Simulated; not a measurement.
The structure in question:

```
V Os
1.0
     2.76341    0.00000    0.00000
    -1.38171    2.39318    0.00000
     0.00000    0.00000    4.25802
V Os
1 1
Cartesian
  1.3817 0.7977 2.1290
  0.0000 0.0000 0.0000
```

What crystal do these data define?

Chemical formula VOs. Space group P-6m2 (No. 187), lattice primitive hexagonal. One cell contains 1 V, 1 Os, 2 atoms in all. The coordination shell of V holds six V and six Os in an anticuboctahedral arrangement (2.76 Å to V, 2.66 Å to Os). The coordination shell of Os holds six V and six Os in an anticuboctahedral arrangement (2.66 Å to V, 2.76 Å to Os). The bonds build a three-dimensional framework.

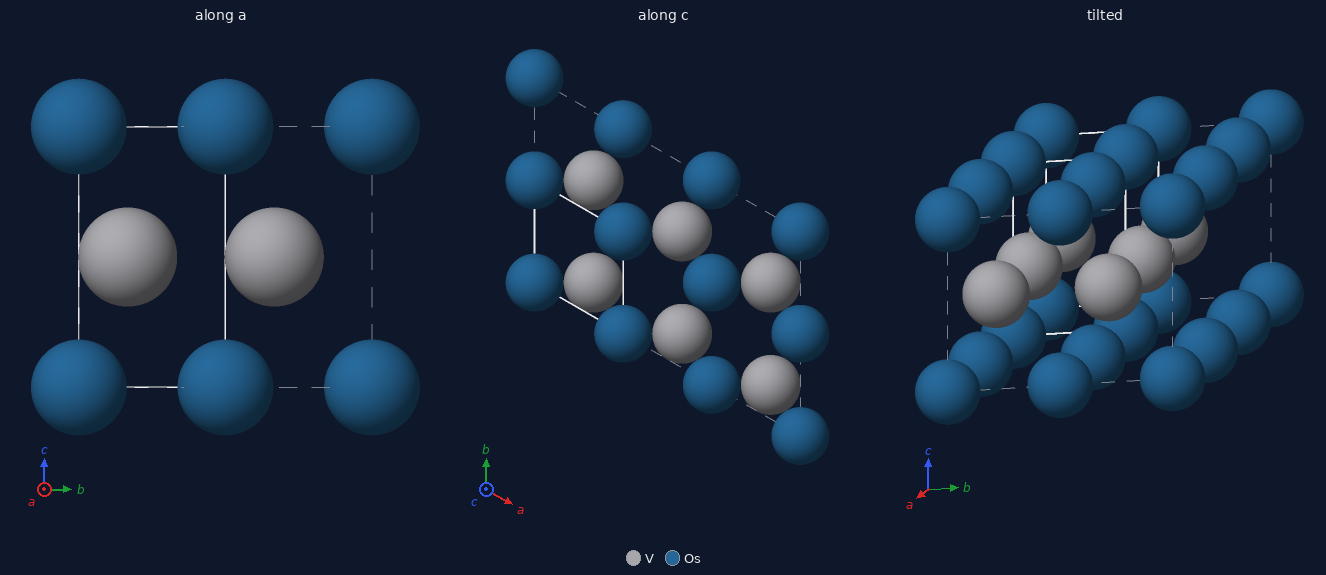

This spheres-only model is shown along the a axis, along the c axis and slightly off an axis. 3×2×1 cells are drawn; the solid outline is the conventional unit cell. Colours: vanadium grey, osmium blue.

Origin of the cell: a structure listed in the Materials Project. Earlier steps of the study may have refined or changed the cell and positions. The program was used for an electronic-structure calculation on it.

At this level of theory the cell isn't at rest (stretched, at -16 GPa), so its distances can differ from those at equilibrium, the more so the softer the solid.

Run time: the run behind this (2 atoms in its input) took 3.6 s (wall time) on 3 threads of Intel Xeon Platinum 8488C (Sapphire Rapids), with a peak memory of 0.38 GiB. Command: `dft run input.yaml --threads 3 --pin off --max-ram 6144MiB --backend cpu --events-out ev --progress --plain --runs-dir out`. The host was shared with other jobs. The program was a development build.
